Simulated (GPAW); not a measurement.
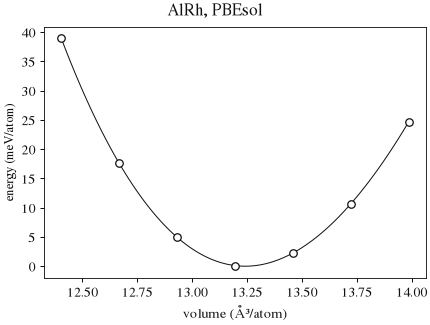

The picture above shows the energy against volume for AlRh, space group Pm-3m (No. 221).

Starting cell:
```
Rh Al
1.0
     2.97732    0.00000    0.00000
     0.00000    2.97732    0.00000
     0.00000    0.00000    2.97732
Rh Al
1 1
Cartesian
  1.4887 1.4887 1.4887
  0.0000 0.0000 0.0000
```

Method: PAW DFT in plane waves, on a grid or in atomic orbitals, no spin polarisation; energies at scaled volumes of the given cell, shape and fractions fixed, counted from the fit's minimum, third-order Birch-Murnaghan fit (GPAW 26.7.0). Level: PBEsol.

- k mesh: 9×9×9
- occupations: Fermi–Dirac
- smearing width: 0.05 eV
- potentials: PAW data sets made by gpaw setup for the functional
- wave cutoff: 600 eV
- program settings: basis pw

From this curve and the settings, what does the calculation give for the pressure at the same points?

The pressure falls from 15.79 GPa at volume 12.40 Å³/atom to −10.11 GPa at 13.99 Å³/atom, and changes sign near 13.24 Å³/atom.

```tsv
volume (Å³/atom)	pressure (GPa)
12.40	15.79
12.67	10.20
12.93	5.20
13.20	0.72
13.46	-3.30
13.72	-6.89
13.99	-10.11
```

The PBEsol equation of state behind this (2 atoms in its input) took 69 s (wall time) on one thread of AMD EPYC 7R43 (Zen 3). The host was shared with other jobs, which can slow a run.
